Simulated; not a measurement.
# W 5d states at the surface of W

A free-standing slab of W with (100) faces, 8 atomic layers thick. Calculated with the PBEsol functional (a plane-wave cutoff of 420 eV and 12 × 12 × 1 k-points). Curves are smoothed (Gaussian, σ = 0.15 eV).

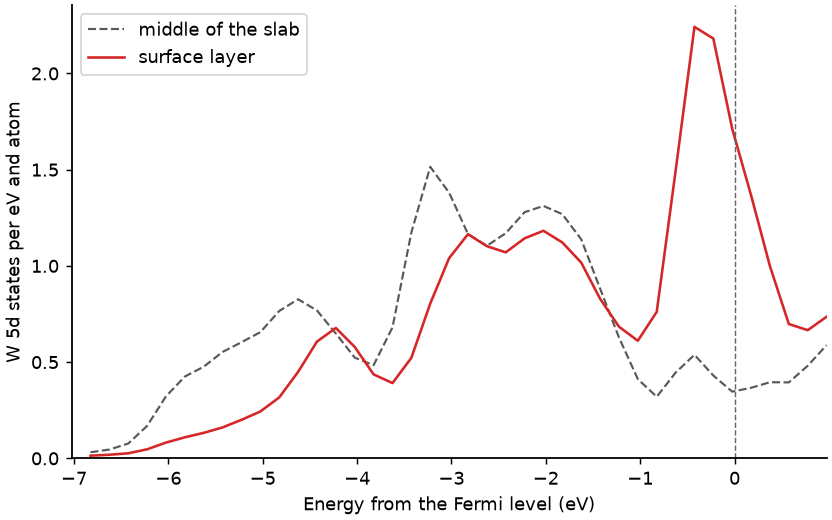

In the range drawn the filled W 5d states of a surface atom lie at −2.07 eV on average, those of an atom in the middle of the slab at −3.02 eV. At the Fermi level the surface atom has 1.7 W 5d states per eV, the inner one 0.35. The slab keeps the crystal's own surface cell. The real face rebuilds itself, which changes the states at the Fermi level.

The run has no spin–orbit coupling, which matters for W. So thin a slab has no true bulk in its middle.

Run time: 43 s on 4 threads of Intel Xeon at 2.50GHz (Skylake/Cascade Lake), shared host (SCF, states at listed k-points and DOS, PBEsol, W, 8 atoms, k-mesh 12×12×1, cutoff 420 eV).
